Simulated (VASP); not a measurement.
**Mesh, vacuum, cutoff and functional for a few sheets of PtSe2**

How far does the level below the vacuum of a few sheets of PtSe2 depend on the numerical settings, and how far on the functional?

Program: VASP 6.6.1. Level of theory: PBEsol; plane waves and PAW (Se, Pt), in the first sound run; inputs show where later runs differ. Results are calculated unless marked as measured.

**1. Starting point**

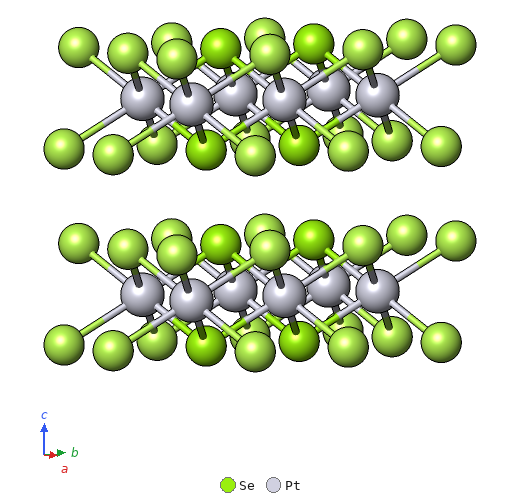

The starting structure, seen from the side, with the c axis up (selenium green, platinum light grey). 1×2×1 cells are drawn. Some periodic images of atoms are drawn too.

The cell holds 6 atoms: 4 Se and 2 Pt. Cell: a = 3.724 Å, b = 3.724 Å, c = 22.593 Å, α = 90.0°, β = 90.0°, γ = 120.0°. It derives from PtSe2 (Sudovikovite). a few sheets cut from a layered arrangement of the crystal. Vacuum lies along c.

Structure file:

```xyz
6
Lattice="3.7240 0.0000 0.0000 -1.8620 3.2251 0.0000 0.0000 0.0000 22.5930" Properties=species:S:1:pos:R:3
Se    0.0000    2.1501   15.0930
Se    1.8620    1.0750   12.5620
Se    0.0000    2.1501   10.0310
Se    1.8620    1.0750    7.5000
Pt    0.0000    0.0000   13.8275
Pt    0.0000    0.0000    8.7655
```

**2. The base run**

The base run sets the number that all others are held against.

The input, INCAR:

```
SYSTEM = PtSe2
PREC = Normal
ENCUT = 350
EDIFF = 1E-06
NELM = 120
ISMEAR = 0
SIGMA = 0.05
LREAL = .FALSE.
ALGO = Normal
GGA = PS
NBANDS = 28
LASPH = .TRUE.
LORBIT = 11
LWAVE = .FALSE.
LCHARG = .FALSE.
KPAR = 4
IDIPOL = 3
LDIPOL = .TRUE.
DIPOL = 0.5 0.5 0.5
LVHAR = .TRUE.
LVACPOTAV = .TRUE.
NEDOS = 1500
```

The input, POSCAR:

```
PtSe2
1.0
    3.7240000000      0.0000000000      0.0000000000
   -1.8620000000      3.2250786040      0.0000000000
    0.0000000000      0.0000000000     22.5930000000
Se Pt
4 2
Direct
    0.3333333330      0.6666666670      0.6680387730
    0.6666666670      0.3333333330      0.5560129240
    0.3333333330      0.6666666670      0.4439870760
    0.6666666670      0.3333333330      0.3319612270
    0.0000000000      0.0000000000      0.6120258490
    0.0000000000      0.0000000000      0.3879741510
```

The input, KPOINTS:

```
Automatic mesh
0
Gamma
9 9 1
0 0 0
```

PAW data sets: Se and Pt (PBE family, release 64).

The run is started by

```sh
$ mpirun -np 4 vasp_std
```

Output:

```text
[banner, memory and clock lines left out]
running    4 mpi-ranks, on    1 nodes
 distrk:  each k-point on    1 cores,    4 groups
 distr:  one band on    1 cores,    1 groups

 POSCAR found type information on POSCAR SePt
 POSCAR found :  2 types and       6 ions
|                                                                             |
|               ----> ADVICE to this user running VASP <----                  |
|                                                                             |
|     You enforced a specific xc type in the INCAR file but a different       |
|     [... a line on the potential file left out ...]
|     I HOPE YOU KNOW WHAT YOU ARE DOING!                                     |
|                                                                             |

 LDA part: xc-table for (Slater+PW92), standard interpolation
 POSCAR, INCAR and KPOINTS ok, starting setup
 FFT: planning ... GRIDC
 FFT: planning ... GRID_SOFT
 FFT: planning ... GRID
 WAVECAR not read
 entering main loop
       N       E                     dE             d eps       ncg     rms          rms(c)
DAV:   1     0.277209036577E+03    0.27721E+03   -0.14322E+04   672   0.931E+02
DAV:   2    -0.691846724489E+01   -0.28413E+03   -0.27489E+03   936   0.212E+02
DAV:   3    -0.328032169933E+02   -0.25885E+02   -0.25428E+02   812   0.705E+01
DAV:   4    -0.334525053572E+02   -0.64929E+00   -0.64524E+00   876   0.117E+01
DAV:   5    -0.334652682461E+02   -0.12763E-01   -0.12748E-01   848   0.157E+00    0.188E+01
DAV:   6    -0.320616028832E+02    0.14037E+01   -0.99972E+00   752   0.247E+01    0.104E+01
DAV:   7    -0.317747204441E+02    0.28688E+00   -0.29134E+00   728   0.141E+01    0.445E+00
DAV:   8    -0.316598960889E+02    0.11482E+00   -0.24966E-01   740   0.398E+00    0.110E+00
DAV:   9    -0.316502379612E+02    0.96581E-02   -0.66217E-02   764   0.183E+00    0.289E-01
DAV:  10    -0.316506811520E+02   -0.44319E-03   -0.46631E-03   800   0.379E-01    0.261E-01
DAV:  11    -0.316510695449E+02   -0.38839E-03   -0.58278E-04   792   0.170E-01    0.217E-01
DAV:  12    -0.316512012895E+02   -0.13174E-03   -0.17429E-03   712   0.275E-01    0.230E-01
DAV:  13    -0.316509979736E+02    0.20332E-03   -0.17459E-04   716   0.697E-02    0.163E-01
DAV:  14    -0.316508666545E+02    0.13132E-03   -0.18781E-04   740   0.527E-02    0.776E-02
DAV:  15    -0.316508516529E+02    0.15002E-04   -0.20405E-05   856   0.189E-02    0.479E-02
DAV:  16    -0.316508466600E+02    0.49929E-05   -0.42823E-05   724   0.243E-02    0.571E-03
DAV:  17    -0.316508623003E+02   -0.15640E-04   -0.23311E-05   796   0.172E-02    0.224E-02
DAV:  18    -0.316508679413E+02   -0.56410E-05   -0.16861E-06   496   0.734E-03    0.137E-02
DAV:  19    -0.316508726742E+02   -0.47329E-05   -0.94692E-06   784   0.121E-02    0.672E-03
DAV:  20    -0.316508759909E+02   -0.33166E-05   -0.99049E-07   516   0.379E-03    0.206E-03
DAV:  21    -0.316508784183E+02   -0.24274E-05   -0.19635E-07   464   0.172E-03    0.640E-04
DAV:  22    -0.316508812470E+02   -0.28287E-05   -0.13703E-07   480   0.114E-03    0.324E-04
DAV:  23    -0.316508840484E+02   -0.28014E-05   -0.46931E-08   436   0.748E-04    0.291E-04
DAV:  24    -0.316508849830E+02   -0.93465E-06   -0.25780E-08   424   0.637E-04
|                                                                             |
|           W    W    AA    RRRRR   N    N  II  N    N   GGGG   !!!           |
|           W    W   A  A   R    R  NN   N  II  NN   N  G    G  !!!           |
|           W    W  A    A  R    R  N N  N  II  N N  N  G       !!!           |
|           W WW W  AAAAAA  RRRRR   N  N N  II  N  N N  G  GGG   !            |
|           WW  WW  A    A  R   R   N   NN  II  N   NN  G    G                |
|           W    W  A    A  R    R  N    N  II  N    N   GGGG   !!!           |
|                                                                             |
|     Did not find any points to average over, which means that no vacuum     |
|     field-free region was found. Please increase the size of  your cell     |
|     in the dimension of the dipole correction to obtain accurate            |
|     workfunction values.                                                    |
|                                                                             |

   1 F= -.31650885E+02 E0= -.31650885E+02  d E =-.732854E-09
```

The job ended after 20 s (4 MPI ranks of Intel Xeon Platinum 8259CL at 2.50GHz (Skylake/Cascade Lake), shared host; peak memory 0.82 GiB).

The logs omit lines about the potential files and the build; timing stands in the text.

From OUTCAR (step 2):

```text
ion  position               nearest neighbor table
   1  0.333  0.667  0.668-   5 2.49   5 2.49   5 2.49
   2  0.667  0.333  0.556-   5 2.49   5 2.49   5 2.49
   3  0.333  0.667  0.444-   6 2.49   6 2.49   6 2.49
   4  0.667  0.333  0.332-   6 2.49   6 2.49   6 2.49
   5  0.000  0.000  0.612-   1 2.49   1 2.49   1 2.49   2 2.49   2 2.49   2 2.49
   6  0.000  0.000  0.388-   4 2.49   4 2.49   4 2.49   3 2.49   3 2.49   3 2.49

  LATTYP: Found a hexagonal cell.
 ALAT       =     3.7240000000
 C/A-ratio  =     6.0668635875

 Subroutine GETGRP returns: Found 12 space group operations
 (whereof 12 operations were pure point group operations)

The static configuration has the point symmetry D_3d.

 Found     12 irreducible k-points:

   k-points           NKPTS =     12   k-points in BZ     NKDIM =     12   number of bands    NBANDS=     28

   dimension x,y,z NGX =    18 NGY =   18 NGZ =  108
   dimension x,y,z NGXF=    36 NGYF=   36 NGZF=  216

   ENCUT  =  350.0 eV  25.72 Ry    5.07 a.u.   5.68  5.68 34.46*2*pi/ulx,y,z

   NELECT =      44.0000    total number of electrons

 k-points in reciprocal lattice and weights: Automatic mesh
   0.00000000  0.00000000  0.00000000       0.012
   0.11111111  0.00000000  0.00000000       0.074
   0.22222222 -0.00000000  0.00000000       0.074
   0.33333333  0.00000000  0.00000000       0.074
   0.44444444 -0.00000000  0.00000000       0.074
   0.11111111  0.11111111  0.00000000       0.074
   0.22222222  0.11111111  0.00000000       0.148
   0.33333333  0.11111111  0.00000000       0.148
   0.44444444  0.11111111  0.00000000       0.074
   0.22222222  0.22222222  0.00000000       0.074
   0.33333333  0.22222222  0.00000000       0.148
   0.33333333  0.33333333  0.00000000       0.025

 dipolmoment           0.000000      0.000000      0.000000 electrons x Angstroem

 average (electrostatic) potential at core
       1 -58.6676       2 -58.8190       3 -58.8190       4 -58.6676       5 -74.7303
       6 -74.7303

 E-fermi :   0.2890

 k-point     1 :       0.0000    0.0000    0.0000
  band No.  band energies     occupation
    ...
     18      -1.0573      2.00000
     19      -1.0573      2.00000
     20      -0.8275      2.00000
     21      -0.8275      2.00000
     22      -0.2165      2.00000
     23       2.0142      0.00000
     24       2.0142      0.00000
     25       2.4311      0.00000
     26       2.4311      0.00000
     27       3.9789      0.00000
    ...

 k-point     2 :       0.1111    0.0000    0.0000
  band No.  band energies     occupation
    ...
     18      -1.0877      2.00000
     19      -1.0724      2.00000
     20      -0.9172      2.00000
     21      -0.8256      2.00000
     22       0.0918      2.00000
     23       1.3034      0.00000
     24       1.6090      0.00000
     25       1.7894      0.00000
     26       2.2694      0.00000
     27       4.4265      0.00000
    ...

 k-point     3 :       0.2222   -0.0000    0.0000
  band No.  band energies     occupation
    ...
     18      -1.3345      2.00000
     19      -1.2672      2.00000
     20      -1.0487      2.00000
     21      -1.0483      2.00000
     22      -0.5110      2.00000
     23       0.4862      0.00000
     24       1.3120      0.00000
     25       1.5377      0.00000
     26       2.0891      0.00000
     27       4.6382      0.00000
    ...

  Total        0.8525252      0.8525252      0.9138348     -0.0000000      0.0000000     -0.0000000
  in kB        5.0337765      5.0337765      5.3957818     -0.0000000      0.0000000     -0.0000000
  external PRESSURE =       5.1544449 kB  Pullay stress =       0.0000000 kB

  energy-cutoff  :      350.00
  volume of cell :      271.35
      direct lattice vectors                 reciprocal lattice vectors
     3.724000000  0.000000000  0.000000000     0.268528464  0.155034981  0.000000000
    -1.862000000  3.225078604  0.000000000     0.000000000  0.310069962  0.000000000
     0.000000000  0.000000000 22.593000000     0.000000000  0.000000000  0.044261497

 POSITION                                       TOTAL-FORCE (eV/Angst)
 -----------------------------------------------------------------------------------
     -0.00000      2.15005     15.09300        -0.000000      0.000000      0.313913
      1.86200      1.07503     12.56200         0.000000      0.000000     -0.155273
     -0.00000      2.15005     10.03100        -0.000000      0.000000      0.155273
      1.86200      1.07503      7.50000         0.000000      0.000000     -0.313913
      0.00000      0.00000     13.82750        -0.000000     -0.000000     -0.180334
      0.00000      0.00000      8.76550         0.000000      0.000000      0.180334
 -----------------------------------------------------------------------------------
    total drift:                               -0.000000      0.000000      0.000000

  FREE ENERGIE OF THE ION-ELECTRON SYSTEM (eV)
  ---------------------------------------------------
  free  energy   TOTEN  =       -31.6508849830 eV

  energy  without entropy=      -31.6508849823  energy(sigma->0) =      -31.65088498

 vacuum level on the upper side and lower side of the slab         4.978         4.978

 total charge
# of ion       s       p       d       tot
------------------------------------------
    1        1.478   2.252   0.062   3.792
    2        1.484   2.232   0.070   3.787
    3        1.484   2.232   0.070   3.787
    4        1.478   2.252   0.062   3.792
    5        0.687   0.730   8.025   9.442
    6        0.687   0.730   8.025   9.442
--------------------------------------------------
tot          7.297  10.427  16.316  34.040

[... 3 further parts left out ...]
```

The gap is read on the k-mesh alone, so it is an upper bound where the band edges lie off the mesh. The PAW data sets were made with PBE, which is usual practice but a small mismatch for other functionals.

This step gave:

```yaml
electronic_cycles: 24
electrons: 44
free_energy_toten: -31.65 eV
fermi_energy: 0.289 eV
metallic: no
dipole_moment: 0, 0, 0 e·Å
vacuum_levels: 4.978, 4.978 eV
ionisation_potentials_of_the_upper_and_lower_face: 4.886, 4.886 eV
electron_affinities_of_the_upper_and_lower_face: 4.492, 4.492 eV
highest_filled_level_below_the_vacuum: 4.886 eV
gap_on_the_k_mesh: 0.3944 eV
least_direct_gap_on_the_k_mesh: 0.8621 eV
```

Zero at the Fermi level. The planar average of the electrostatic potential by height:

```tsv
height (Å)	planar average of the electrostatic potential (eV)
0	4.69
2	4.69
4	4.69
6	4.16
8	-9.96
10	-8.33
12	-3.71
14	-11.9
16	1.78
18	4.68
20	4.69
22	4.69
```

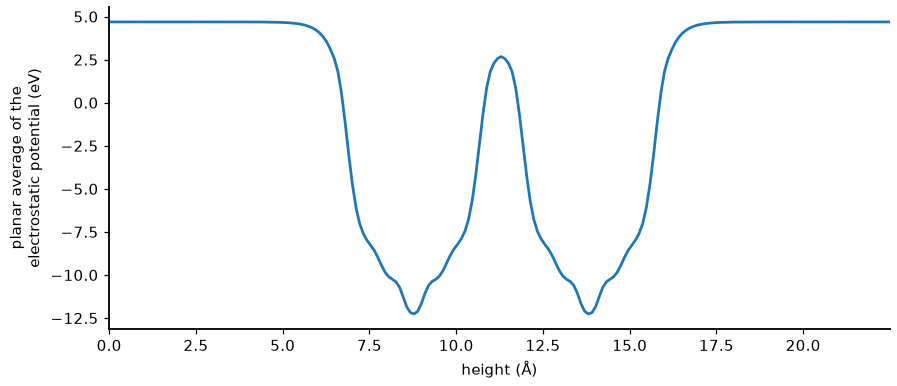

Planar average of the electrostatic potential, plotted against height.

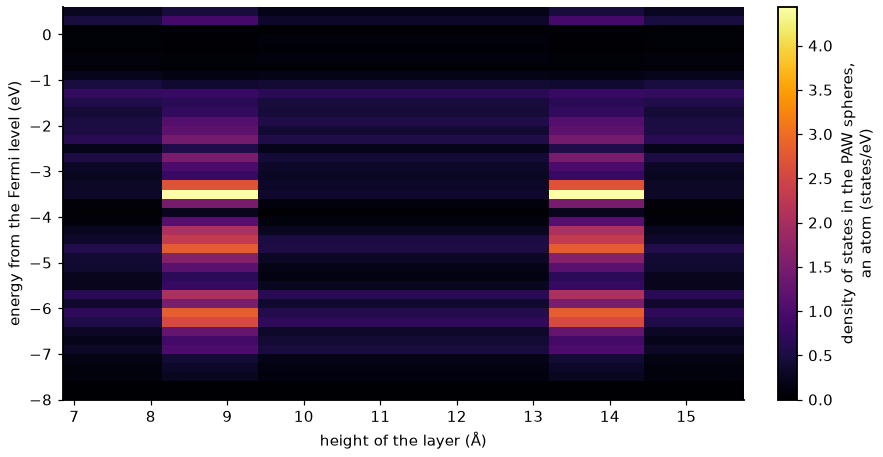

Density of states in the PAW spheres, an atom over height of the layer and energy from the Fermi level.

Force by atom:

```tsv
atom	x (eV/Å)	y (eV/Å)	z (eV/Å)	size
Se1	0.000	0.000	0.314	0.314
Se2	0.000	0.000	-0.155	0.155
Se3	0.000	0.000	0.155	0.155
Se4	0.000	0.000	-0.314	0.314
Pt5	0.000	0.000	-0.180	0.180
Pt6	0.000	0.000	0.180	0.180
```

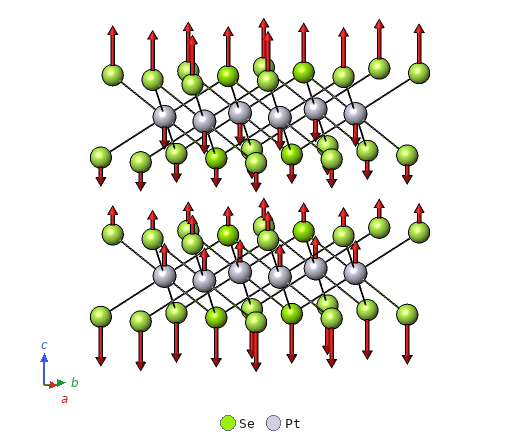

Force as arrows, the longest 0.314 eV/Å. 1×2×1 cells are drawn. Some periodic images of atoms are drawn too.

The highest filled level lies 4.89 eV below the vacuum at the upper face.

The map of layer states is cut here 0.5 eV above the Fermi level, so it leaves out the states above that.

(Continued in part 2 of 5.)

[Lines on the potential files, build, host, timing and source positions are cut from VASP's logs without a mark.]

[Logs are printed without paths, hosts, clocks, repeated set-up lines and the standing remarks that a program may print on its own settings, such as how far it seeks lower states.]

[Hosts, paths, dates, database ids (printed as entryN), source tags and the programs' standing remarks are cut or masked in the printed files.]

[Runs that stopped without an error message from VASP are left out.]

[In band tables of VASP the shares of atoms and orbitals are scaled to a sum of 1 inside the atoms' spheres.]
